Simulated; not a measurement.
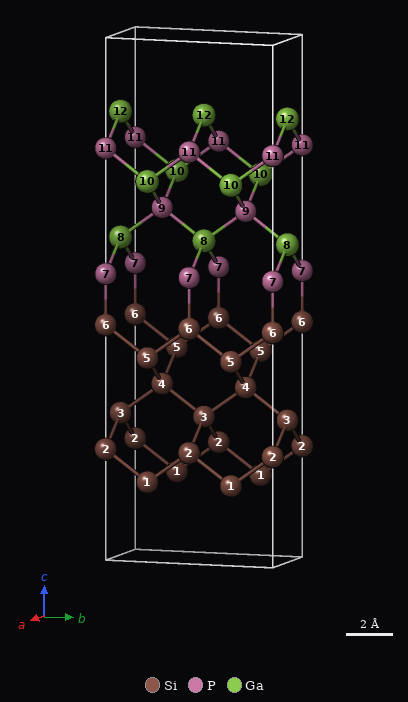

Fig. 1: The input geometry (ball-and-stick view of the 1 × 2 repeat of the cell, with the vacuum cut short, seen slightly off an axis; atoms are numbered from 1 in the order of the input).

GaSi$_{2}$P: geometry relaxation (part 1 of 3)

System: GaSi$_{2}$P (interface cell, 12 atoms in the cell).
Method: DFT PBE, scalar-relativistic, plane waves, PAW, no spin polarisation.

The structure derives from an entry of the Crystallography Open Database. It belongs to a series of runs on one base structure; here: film shifted by (0, 0) in the plane. Figures and captions count atoms from 1; the log counts them from 0 in places.

Input file:
```yaml
crystal:
  lattice:
    - [3.8677060746, 0.0, 0.0]
    - [0.0, 3.8677060746, 0.0]
    - [0.0, 0.0, 31.0089520701]
  atoms:
    - { symbol: Si, position: [0.0, 0.5, 0.2418656388] }
    - { symbol: Si, position: [0.0, 0.0, 0.2859638912] }
    - { symbol: Si, position: [0.5, 0.0, 0.3300621437] }
    - { symbol: Si, position: [0.5, 0.5, 0.3741603961] }
    - { symbol: Si, position: [0.0, 0.5, 0.4182586486] }
    - { symbol: Si, position: [0.0, 0.0, 0.462356901] }
    - { symbol: P, position: [0.0, 0.0, 0.5349165926] }
    - { symbol: Ga, position: [0.4999990754, 0.9999936443, 0.5795601464] }
    - { symbol: P, position: [0.4999927197, 0.4999927197, 0.6242037001] }
    - { symbol: Ga, position: [0.9999917951, 0.4999863639, 0.6688472538] }
    - { symbol: P, position: [0.9999854394, 0.9999854394, 0.7134908075] }
    - { symbol: Ga, position: [0.4999845148, 0.9999790836, 0.7581343612] }
basis:
  ecutwfc: 420
kpoints:
  mp_grid: { grid: [7, 7, 1] }
hamiltonian:
  xc: pbe
scf:
  occupations: { method: gaussian, width: 0.05 }
output:
  forces: true
  eigenvalues: true
  populations: true
relax:
  adjacent_minimum: "off"
  f_tol: 0.03
  max_steps: 70
efield:
  axis: 3
  dipole_correction: true
  ramp_width: 0.04
```

Machine: 4 threads of Intel Xeon (Granite Rapids), 32 GiB of memory available, shared host.

Launched with:
```bash
dft run input.yaml --threads 4 --pin off --max-ram 10240MiB --backend cpu --events-out ev --progress --plain --runs-dir out
```

What the program printed:
```
Warning: at least one further symmetry operation maps every atom of the structure, as the run holds it, onto an atom to within 2.32e-5 (fractional), and is not used: no operation is sought that the atoms, as the run holds them, miss by more than 2.00e-5, twice crystal.symmetry.tolerance (1.0e-5). The run uses 1 unitary operations. The run imposes no operation that its atoms and lattice do not hold. Figures that only the operations left out would make equal are not made equal, and some can differ by far more than the structure misses those operations by: interpolated phonon frequencies and what the tetrahedron methods give by atom among them (crystal.symmetry.tolerance lists what is known). If the more symmetric structure is meant (of a frozen-density pass: in the run whose state it reads), write the positions to more decimals or symmetrise them. If the atoms are displaced on purpose, the operation is rightly left out
Engine: dft, x86_64-unknown-linux-gnu
Pseudopotentials: kind: paw
Pseudopotential: Si, paw, valence charge 4, recommended cutoff 420 eV (normal), Si.paw
Pseudopotential: P, paw, valence charge 5, recommended cutoff 420 eV (normal), P.paw
Pseudopotential: Ga, paw, valence charge 13, recommended cutoff 420 eV (normal), Ga.paw
Functional definition: PBE
  parameter kappa = 0.804
  parameter beta = 0.06672455060314922
  exchange = pbe_x(kappa = kappa, mu = beta*pi^2/3)
  correlation = pbe_c(beta = beta)
Crystal: 12 atoms, lattice volume = 463.868 Å³
Basis set: ecut = 420 eV, 9151 PW (Γ), exchange–correlation on 54×54×432 points (8 copies of the dense FFT grid, shifted against one another)
Bands: 51, of which v1, the nominal top of the filled ones, is band 39 counted from 1 (38 counted from 0)
Symmetry: 1 space group operations
Space group: P1 (ITA 1), of the structure as read, at distance tolerance 7.7e-5 Å
k-points: 25 of 49 (time reversal used)
Non-local potential: Si, projectors of the file, l = 0: 2, l = 1: 2, l = 2: 2
Non-local potential: P, projectors of the file, l = 0: 2, l = 1: 2, l = 2: 2
Non-local potential: Ga, projectors of the file, l = 0: 2, l = 1: 2, l = 2: 3, l = 3: 1
PAW form: soft (Blöchl's): semilocal exchange-correlation on the pseudo side does not see the compensation charge
PAW one-centre angular grid: Si, 110 points (default); XC on 64 Gauss nodes
PAW one-centre angular grid: P, 110 points (default); XC on 64 Gauss nodes
PAW one-centre angular grid: Ga, 590 points (default); XC on 64 Gauss nodes
Initial density: superposition of atomic densities (neutral atoms: chi_scale 0, normalization atom), corrected by the library's trained network
Initial wavefunctions: pseudopotential atomic-orbital guess
Functional: x = pbe(κ = 0.804, μ = 0.2195149727645171), c = pbe(β = 0.06672455060314922)
SCF iter   1: F=—  HF=-17428.176250 eV  |F-HF|=—  |Δ(HF+E_count)|=         —  Δρ=4.72e-3  dr2=2.26e0  ethr=1.77e-3  p=0.051 e·Å  D=1.99e-2 V/Å  ΔV_dip=-0.62 eV  dr2_dipole=5.95e-1  V_vac-E_F(+/−)=4.60/5.21 eV  ⟨swp⟩=10.6  Hψ=7256  notcnv=0  defer=36
efield: sawtooth ramp at fractional position 0.9800 (placed from the atoms, in the widest stretch of the axis that holds none; the zero of the levels goes with the place), width 0.0400; the density the first Hamiltonian is built on has a dipole p = 0.051 e·Å; the dipole correction subtracts the counter field D = 1.99e-2 V/Å, which shifts the + side's vacuum level by -0.62 eV against the − side's; the planar-averaged density in the ramp window peaks in size at 3.6e-5 e/Å³
preconditioner: auto → LDOS  [metal: Δε(μ)=0.063 eV  Ē_g=11.268 eV  σ=0.050 eV  W_gap=0.48  n_scr=64 (ndim 8)  ℏωp=15.2 eV  f_vac=0.377  D(μ)=7.00/eV (n_scr^D=28)  β→1.0]
SCF iter   2: F=—  HF=-17428.154216 eV  |F-HF|=—  |Δ(HF+E_count)|=   2.20e-2  Δρ=4.34e-3  dr2=2.98e0  ethr=1.77e-3  p=0.088 e·Å  D=3.42e-2 V/Å  ΔV_dip=-1.06 eV  dr2_dipole=3.13e0  V_vac-E_F(+/−)=4.67/5.73 eV  ⟨swp⟩=1.2  Hψ=1488  notcnv=0  defer=61
SCF iter   3: F=—  HF=-17428.113633 eV  |F-HF|=—  |Δ(HF+E_count)|=   4.06e-2  Δρ=9.33e-4  dr2=1.30e-1  ethr=1.77e-3  p=0.064 e·Å  D=2.50e-2 V/Å  ΔV_dip=-0.78 eV  dr2_dipole=6.86e-2  V_vac-E_F(+/−)=4.71/5.48 eV  ⟨swp⟩=1.0  Hψ=1143  notcnv=0  defer=61
SCF iter   4: F=—  HF=-17428.112116 eV  |F-HF|=—  |Δ(HF+E_count)|=   1.52e-3  Δρ=6.22e-4  dr2=1.77e-2  ethr=1.66e-4  p=0.065 e·Å  D=2.52e-2 V/Å  ΔV_dip=-0.78 eV  dr2_dipole=2.83e-3  V_vac-E_F(+/−)=4.73/5.51 eV  ⟨swp⟩=1.5  Hψ=1373  notcnv=0  defer=124
SCF iter   5: F=—  HF=-17428.111278 eV  |F-HF|=—  |Δ(HF+E_count)|=   8.38e-4  Δρ=5.65e-4  dr2=1.17e-2  ethr=2.27e-5  p=0.062 e·Å  D=2.44e-2 V/Å  ΔV_dip=-0.76 eV  dr2_dipole=9.81e-3  V_vac-E_F(+/−)=4.76/5.51 eV  ⟨swp⟩=2.2  Hψ=2151  notcnv=0  defer=124
SCF iter   6: F=—  HF=-17428.110681 eV  |F-HF|=—  |Δ(HF+E_count)|=   5.97e-4  Δρ=4.53e-4  dr2=1.47e-2  ethr=1.50e-5  p=0.060 e·Å  D=2.33e-2 V/Å  ΔV_dip=-0.72 eV  dr2_dipole=1.59e-2  V_vac-E_F(+/−)=4.79/5.51 eV  ⟨swp⟩=2.0  Hψ=1544  notcnv=0  defer=124
SCF iter   7: F=—  HF=-17428.109913 eV  |F-HF|=—  |Δ(HF+E_count)|=   7.68e-4  Δρ=2.34e-4  dr2=3.25e-3  ethr=1.50e-5  p=0.056 e·Å  D=2.19e-2 V/Å  ΔV_dip=-0.68 eV  dr2_dipole=1.28e-3  V_vac-E_F(+/−)=4.82/5.50 eV  ⟨swp⟩=1.2  Hψ=1161  notcnv=0  defer=124
SCF iter   8: F=—  HF=-17428.109686 eV  |F-HF|=—  |Δ(HF+E_count)|=   2.27e-4  Δρ=9.58e-5  dr2=7.70e-4  ethr=4.17e-6  p=0.053 e·Å  D=2.07e-2 V/Å  ΔV_dip=-0.64 eV  dr2_dipole=7.80e-4  V_vac-E_F(+/−)=4.85/5.49 eV  ⟨swp⟩=2.0  Hψ=1276  notcnv=0  defer=124
SCF iter   9: F=—  HF=-17428.109678 eV  |F-HF|=—  |Δ(HF+E_count)|=   7.73e-6  Δρ=5.24e-5  dr2=1.62e-4  ethr=9.87e-7  p=0.053 e·Å  D=2.08e-2 V/Å  ΔV_dip=-0.65 eV  dr2_dipole=1.76e-4  V_vac-E_F(+/−)=4.85/5.50 eV  ⟨swp⟩=1.1  Hψ=1165  notcnv=0  defer=124
SCF iter  10: F=-17428.109667 eV  HF=-17428.109675 eV  |F-HF|=8.77e-6  |Δ(HF+E_count)|=   2.76e-6  Δρ=2.71e-5  dr2=8.10e-6  ethr=2.88e-8  p=0.054 e·Å  D=2.10e-2 V/Å  ΔV_dip=-0.65 eV  dr2_dipole=1.41e-9  V_vac-E_F(+/−)=4.85/5.50 eV  ⟨swp⟩=14.6  Hψ=7860  notcnv=0
SCF 1 converged in 10 iterations: F = -17428.109667 eV  dr2 = 8.10e-6
  greatest PAW one-centre occupation: 0.995 electrons in one spin orbital (limit 2), on the Ga atom at site 11 (counted from 0), in its partial waves of l = 2
relax step   1: F+E_penalty+E_count = -17428.10966658 eV  Δ(F+E_penalty+E_count) = +0.000e0 eV  max|allowed force component| = 6.922e-1 eV/Å  Δτ_max = 0.0000 Å  (10 SCF iters, dr2 threshold 2.25e-5 eV, accepted)
Initial density: handed on by an earlier stage of this run
Initial wavefunctions: those handed on with the density
iter 1 solved again at ethr=1.15e-3 eV; its pass at ethr=3.10e-3 eV (dr2=8.98e-1 eV) is discarded
SCF iter   1: F=—  HF=-17428.242530 eV  |F-HF|=—  |Δ(HF+E_count)|=         —  Δρ=4.98e-3  dr2=9.52e-1  ethr=1.15e-3  p=0.054 e·Å  D=2.10e-2 V/Å  ΔV_dip=-0.65 eV  dr2_dipole=9.07e-1  V_vac-E_F(+/−)=4.91/5.56 eV  ⟨swp⟩=1.1  Hψ=4501  notcnv=0  defer=139
efield: sawtooth ramp at fractional position 0.9800 (handed on by an earlier solve), width 0.0400; the density the first Hamiltonian is built on has a dipole p = 0.054 e·Å; the dipole correction subtracts the counter field D = 2.10e-2 V/Å, which shifts the + side's vacuum level by -0.65 eV against the − side's; the planar-averaged density in the ramp window peaks in size at 4.4e-6 e/Å³
preconditioner: auto → LDOS  [metal: Δε(μ)=0.007 eV  Ē_g=11.321 eV  σ=0.050 eV  W_gap=0.08  n_scr=64 (ndim 8)  ℏωp=15.2 eV  f_vac=0.378  D(μ)=11.83/eV (n_scr^D=72)  β→1.0]
SCF iter   2: F=—  HF=-17428.231219 eV  |F-HF|=—  |Δ(HF+E_count)|=   1.13e-2  Δρ=1.18e-3  dr2=3.60e-2  ethr=1.15e-3  p=0.050 e·Å  D=1.96e-2 V/Å  ΔV_dip=-0.61 eV  dr2_dipole=8.06e-3  V_vac-E_F(+/−)=4.92/5.53 eV  ⟨swp⟩=1.2  Hψ=1148  notcnv=0  defer=139
SCF iter   3: F=—  HF=-17428.228872 eV  |F-HF|=—  |Δ(HF+E_count)|=   2.35e-3  Δρ=8.59e-4  dr2=2.50e-2  ethr=4.62e-5  p=0.050 e·Å  D=1.96e-2 V/Å  ΔV_dip=-0.61 eV  dr2_dipole=4.02e-3  V_vac-E_F(+/−)=4.92/5.52 eV  ⟨swp⟩=2.6  Hψ=1975  notcnv=0  defer=140
SCF iter   4: F=—  HF=-17428.226815 eV  |F-HF|=—  |Δ(HF+E_count)|=   2.06e-3  Δρ=3.41e-4  dr2=5.95e-3  ethr=3.21e-5  p=0.050 e·Å  D=1.95e-2 V/Å  ΔV_dip=-0.61 eV  dr2_dipole=4.93e-6  V_vac-E_F(+/−)=4.91/5.52 eV  ⟨swp⟩=2.1  Hψ=1493  notcnv=0  defer=140
SCF iter   5: F=—  HF=-17428.226566 eV  |F-HF|=—  |Δ(HF+E_count)|=   2.49e-4  Δρ=2.72e-4  dr2=2.98e-3  ethr=7.62e-6  p=0.050 e·Å  D=1.96e-2 V/Å  ΔV_dip=-0.61 eV  dr2_dipole=5.09e-5  V_vac-E_F(+/−)=4.90/5.51 eV  ⟨swp⟩=1.0  Hψ=1167  notcnv=0  defer=140
SCF iter   6: F=—  HF=-17428.226417 eV  |F-HF|=—  |Δ(HF+E_count)|=   1.49e-4  Δρ=2.38e-4  dr2=1.72e-3  ethr=3.82e-6  p=0.051 e·Å  D=1.99e-2 V/Å  ΔV_dip=-0.62 eV  dr2_dipole=1.30e-3  V_vac-E_F(+/−)=4.89/5.50 eV  ⟨swp⟩=2.0  Hψ=2050  notcnv=0  defer=140
SCF iter   7: F=—  HF=-17428.226215 eV  |F-HF|=—  |Δ(HF+E_count)|=   2.03e-4  Δρ=1.24e-4  dr2=2.49e-4  ethr=2.21e-6  p=0.052 e·Å  D=2.01e-2 V/Å  ΔV_dip=-0.62 eV  dr2_dipole=2.52e-5  V_vac-E_F(+/−)=4.88/5.50 eV  ⟨swp⟩=2.0  Hψ=1932  notcnv=0  defer=140
SCF iter   8: F=—  HF=-17428.226176 eV  |F-HF|=—  |Δ(HF+E_count)|=   3.89e-5  Δρ=5.92e-5  dr2=8.52e-5  ethr=3.19e-7  p=0.052 e·Å  D=2.03e-2 V/Å  ΔV_dip=-0.63 eV  dr2_dipole=1.72e-5  V_vac-E_F(+/−)=4.87/5.50 eV  ⟨swp⟩=2.0  Hψ=2108  notcnv=0  defer=140
SCF iter   9: F=-17428.226139 eV  HF=-17428.226166 eV  |F-HF|=2.71e-5  |Δ(HF+E_count)|=   9.27e-6  Δρ=3.12e-5  dr2=2.69e-5  ethr=3.84e-8  p=0.052 e·Å  D=2.05e-2 V/Å  ΔV_dip=-0.63 eV  dr2_dipole=3.56e-6  V_vac-E_F(+/−)=4.87/5.50 eV  ⟨swp⟩=15.6  Hψ=6789  notcnv=0
SCF 2 converged in 9 iterations: F = -17428.226139 eV  dr2 = 2.69e-5
relax step   2: F+E_penalty+E_count = -17428.22613924 eV  Δ(F+E_penalty+E_count) = -1.165e-1 eV  max|allowed force component| = 2.667e-1 eV/Å  Δτ_max = 0.1019 Å  (9 SCF iters, dr2 threshold 2.99e-5 eV, accepted)
[... from here on the SCF iterations and repeated set-up lines of each step are left out, up to the last step ...]
SCF 3 converged in 9 iterations: F = -17428.235287 eV  dr2 = 2.81e-6
relax step   3: F+E_penalty+E_count = -17428.23528672 eV  Δ(F+E_penalty+E_count) = -9.147e-3 eV  max|allowed force component| = 3.719e-2 eV/Å  Δτ_max = 0.0307 Å  (9 SCF iters, dr2 threshold 4.44e-6 eV, accepted)
SCF 4 converged in 10 iterations: F = -17428.235531 eV  dr2 = 2.15e-8
relax step   4: F+E_penalty+E_count = -17428.23553112 eV  Δ(F+E_penalty+E_count) = -2.444e-4 eV  max|allowed force component| = 1.493e-2 eV/Å  Δτ_max = 0.0054 Å  (10 SCF iters, accepted)
SCF 5 converged in 9 iterations: F = -17428.235892 eV  dr2 = 6.20e-8
relax step   5: F+E_penalty+E_count = -17428.23589172 eV  Δ(F+E_penalty+E_count) = -3.606e-4 eV  max|allowed force component| = 1.822e-2 eV/Å  Δτ_max = 0.0376 Å  (9 SCF iters, accepted)
SCF 6 converged in 11 iterations: F = -17428.237516 eV  dr2 = 6.73e-8
relax step   6: F+E_penalty+E_count = -17428.23751594 eV  Δ(F+E_penalty+E_count) = -1.624e-3 eV  max|allowed force component| = 4.325e-2 eV/Å  Δτ_max = 0.0392 Å  (11 SCF iters, accepted)
SCF 7 converged in 10 iterations: F = -17428.244816 eV  dr2 = 4.02e-7
relax step   7: F+E_penalty+E_count = -17428.24481559 eV  Δ(F+E_penalty+E_count) = -7.300e-3 eV  max|allowed force component| = 9.664e-2 eV/Å  Δτ_max = 0.0889 Å  (10 SCF iters, dr2 threshold 1.87e-6 eV, accepted)
SCF 8 converged in 9 iterations: F = -17428.274548 eV  dr2 = 3.89e-6
relax step   8: F+E_penalty+E_count = -17428.27454770 eV  Δ(F+E_penalty+E_count) = -2.973e-2 eV  max|allowed force component| = 2.041e-1 eV/Å  Δτ_max = 0.1576 Å  (9 SCF iters, dr2 threshold 9.34e-6 eV, accepted)
SCF 9 converged in 8 iterations: F = -17428.313571 eV  dr2 = 9.06e-6
relax step   9: F+E_penalty+E_count = -17428.31357121 eV  Δ(F+E_penalty+E_count) = -3.902e-2 eV  max|allowed force component| = 1.587e-1 eV/Å  Δτ_max = 0.1930 Å  (8 SCF iters, dr2 threshold 4.17e-5 eV, accepted)
SCF 10 converged in 8 iterations: F = -17428.348834 eV  dr2 = 7.08e-6
relax step  10: F+E_penalty+E_count = -17428.34883419 eV  Δ(F+E_penalty+E_count) = -3.526e-2 eV  max|allowed force component| = 1.264e-1 eV/Å  Δτ_max = 0.1917 Å  (8 SCF iters, dr2 threshold 1.52e-5 eV, accepted)
SCF 11 converged in 6 iterations: F = -17428.369944 eV  dr2 = 4.91e-6
relax step  11: F+E_penalty+E_count = -17428.36994406 eV  Δ(F+E_penalty+E_count) = -2.111e-2 eV  max|allowed force component| = 5.697e-2 eV/Å  Δτ_max = 0.1939 Å  (6 SCF iters, dr2 threshold 9.64e-6 eV, accepted)
SCF 12 converged in 10 iterations: F = -17428.373505 eV  dr2 = 2.08e-8
relax step  12: F+E_penalty+E_count = -17428.37350469 eV  Δ(F+E_penalty+E_count) = -3.561e-3 eV  max|allowed force component| = 6.017e-2 eV/Å  Δτ_max = 0.1760 Å  (10 SCF iters, accepted)
SCF 13 converged in 8 iterations: F = -17428.375390 eV  dr2 = 1.80e-8
relax step  13: F+E_penalty+E_count = -17428.37539024 eV  Δ(F+E_penalty+E_count) = -1.886e-3 eV  max|allowed force component| = 3.951e-2 eV/Å  Δτ_max = 0.0322 Å  (8 SCF iters, accepted)
SCF 14 converged in 7 iterations: F = -17428.379096 eV  dr2 = 7.66e-8
relax step  14: F+E_penalty+E_count = -17428.37909560 eV  Δ(F+E_penalty+E_count) = -3.705e-3 eV  max|allowed force component| = 5.013e-2 eV/Å  Δτ_max = 0.0618 Å  (7 SCF iters, accepted)
SCF 15 converged in 8 iterations: F = -17428.381225 eV  dr2 = 8.67e-7
relax step  15: F+E_penalty+E_count = -17428.38122492 eV  Δ(F+E_penalty+E_count) = -2.129e-3 eV  max|allowed force component| = 1.257e-1 eV/Å  Δτ_max = 0.1950 Å  (8 SCF iters, dr2 threshold 1.08e-6 eV, accepted)
SCF 16 converged in 6 iterations: F = -17428.384160 eV  dr2 = 3.91e-6
relax step  16: F+E_penalty+E_count = -17428.38416032 eV  Δ(F+E_penalty+E_count) = -2.935e-3 eV  max|allowed force component| = 1.688e-1 eV/Å  Δτ_max = 0.0388 Å  (6 SCF iters, dr2 threshold 1.58e-5 eV, accepted)
SCF 17 converged in 5 iterations: F = -17428.385086 eV  dr2 = 6.78e-6
relax step  17: F+E_penalty+E_count = -17428.38508601 eV  Δ(F+E_penalty+E_count) = -9.257e-4 eV  max|allowed force component| = 1.161e-1 eV/Å  Δτ_max = 0.0699 Å  (5 SCF iters, dr2 threshold 2.85e-5 eV, accepted)
SCF 18 converged in 5 iterations: F = -17428.387284 eV  dr2 = 1.80e-6
```

Run time: the PBE relaxation behind this (12 atoms in its input) took 2.9 min of wall time on 4 threads of Intel Xeon 6975P-C (Granite Rapids). The machine was shared, and the program was a development build.
